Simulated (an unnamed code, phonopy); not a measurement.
# TiC: optical frequency at Gamma without the LO-TO term against V/V0, fitted and tested on a withheld row

The database entry behind the starting cell differs from later determinations by our own check (0.1 to 0.3 % short, probably kX units), so it need not match the best structure at ambient conditions.

System: TiC, 1 Ti and 1 C in the cell, space group Fm-3m. Cell as run: a = 3.036, b = 3.036, c = 3.036 Å, angles 60.0, 60.0, 60.0°, 2 atoms. From the study “Grüneisen parameters and expansion of TiC (Fm-3m)”.

Method: DFT PBEsol, scalar-relativistic, plane waves, PAW (unnamed code). Settings shared by all rows: cutoff 420 eV.

The table, with one value held back:

```tsv
V/V0	optical frequency at Gamma without the LO-TO term (cm⁻¹)
0.97	?
0.985	557.81
1	542.44
1.015	527.31
1.03	512.45
1.05	492.99
```

**Question.** Fit the rows given and predict the optical frequency at Gamma without the LO-TO term at V/V0 = 0.97.

**Law.** A mode with a constant Grüneisen parameter γ obeys ln ω = const − γ ln V, a straight line in u = ln(V/1.015). In symbols, ln ω = c0 + c1 u, with optical frequency at Gamma without the LO-TO term in cm⁻¹.

**Fit.** Least squares on 5 rows: the means are 7.3620e-4 for u and 6.26552 for ln ω; the sums about the means are Sxx = 0.00248365 and Sxy = -0.00480025. So c1 = Sxy/Sxx = -1.9327 and c0 = 6.26552 − c1 × 7.3620e-4 = 6.26694.

```tsv
V/V0	u	ln ω	computed	fit	computed − fit
0.985	-0.030002	6.3240	557.81	558.316	-0.506
1	-0.014889	6.2961	542.44	542.244	0.196
1.015	0	6.2678	527.31	526.863	0.447
1.03	0.01467	6.2392	512.45	512.135	0.315
1.05	0.033902	6.2005	492.99	493.448	-0.458
```

The slope gives γ = −c1 = 1.93: the frequency falls as the cell expands.

**Prediction.** At V/V0 = 0.97, u = -0.045348, the fit gives ln ω = 6.3546, so the law predicts 575.123 cm⁻¹. The computed value is 573.43 cm⁻¹, 1.693 below the prediction (0.3 % of it). The row lies beyond the fitted rows, so this is an extrapolation.

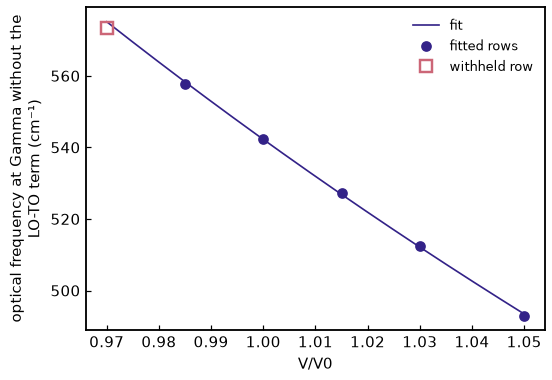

The rows, the fitted law and the withheld row.

Measured cost of this study's runs, whether or not they are used above (unnamed code, PBEsol, TiC, 2 atoms, cutoff 420 eV), all on 8 threads of Arm Neoverse V1, shared host:

| run | k-mesh | q-mesh | runs | wall time |
| --- | --- | --- | --- | --- |
| SCF | 8×8×8 | – | 1 | 1.3 s |
| cell relaxation | 16×16×16 | – | 2 | 2.1 to 2.8 s each |
| DFPT phonons | 16×16×16 | 4×4×4 | 6 | 2 to 2.2 min each |
| SCF | 16×16×16 | – | 5 | 0.53 to 1.4 s each |

[Logs are printed without paths, hosts, clocks, repeated set-up lines and the standing remarks that a program may print on its own settings, such as how far it seeks lower states.]

[Hosts, paths, dates, database ids (printed as entryN), source tags and the programs' standing remarks are cut or masked in the printed files.]

[A step with changed settings may run another functional than the one named; its input shows which.]
